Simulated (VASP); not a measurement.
# Bands of GaN along high-symmetry lines by PBE, LDA and r²SCAN

GaN (space group P6₃mc, No. 186); a = 3.189 Å and c = 5.186 Å. The same cell and path were run with PBE, LDA and r²SCAN in VASP. Each set has its zero at its own valence-band top.

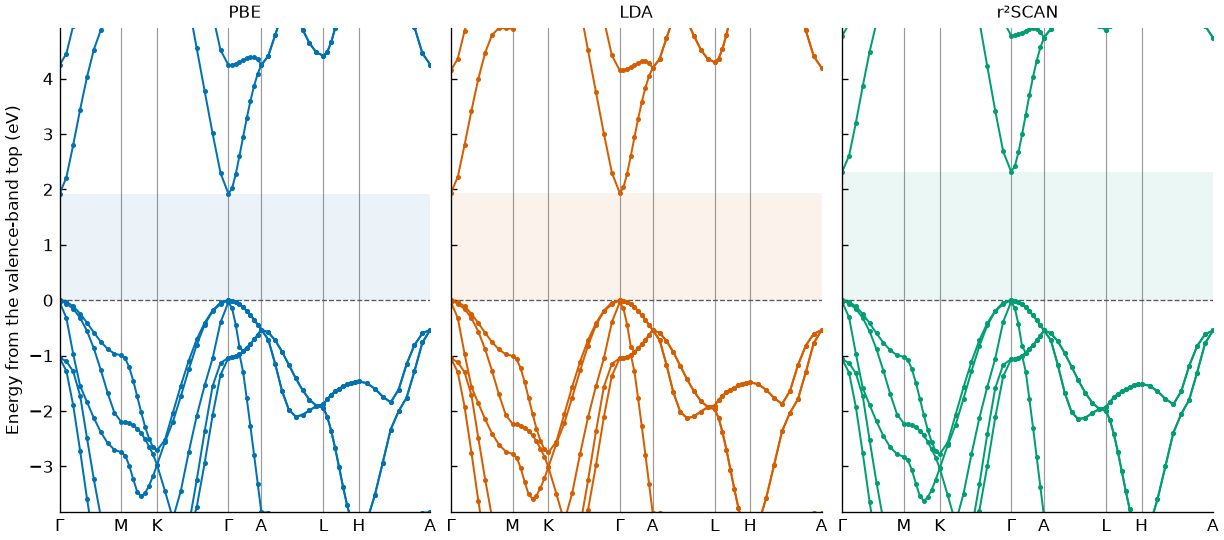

| functional | gap on the path (eV) | smallest vertical gap (eV) | valence top | conduction bottom |
| --- | --- | --- | --- | --- |
| PBE | 1.92 | 1.92 | Γ | Γ |
| LDA | 1.93 | 1.93 | Γ | Γ |
| r²SCAN | 2.32 | 2.32 | Γ | Γ |

r²SCAN gives the widest gap on this path, 2.32 eV, and PBE the narrowest, 1.92 eV: 0.40 eV apart. Both band edges stay at the same points.

Values given without a source come from calculations.

What the underlying runs cost (VASP, SCF and bands, GaN, 4 atoms, k-mesh 9×9×4, cutoff 460 eV), all on 8 MPI ranks of Intel Xeon 6975P-C (Granite Rapids), shared host:

| level | wall time |
| --- | --- |
| LDA | 14 s |
| PBE | 11 s |
| r2SCAN | 30 s |
